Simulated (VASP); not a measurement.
# The band structure of In

In (space group I4/mmm, No. 139), a = 3.304 Å and c = 4.943 Å. These bands were computed with rev-vdW-DF2 in VASP (9 × 9 × 9 k-points). Zero is the Fermi level.

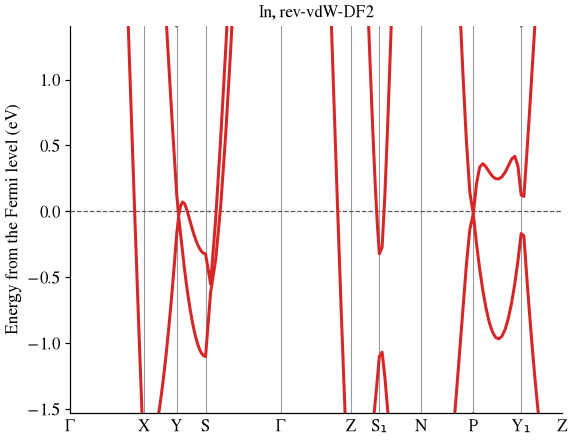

Two bands cross the Fermi level on these lines, so there is no gap. The lowest of them runs from −3.20 eV at N to 10.16 eV at Γ. Another, higher up, runs from −0.55 eV between S and Γ (about 7 % of the way from S) to 10.16 eV at Γ. Spin–orbit coupling is left out; with In in the crystal it would split and shift some of these bands, gaps included.

Measured cost: 17 s on 2 MPI ranks of Intel Xeon 6975P-C (Granite Rapids), shared host (VASP, SCF and bands, rev-vdW-DF2, In, 1 atom, k-mesh 9×9×9, cutoff 400 eV).
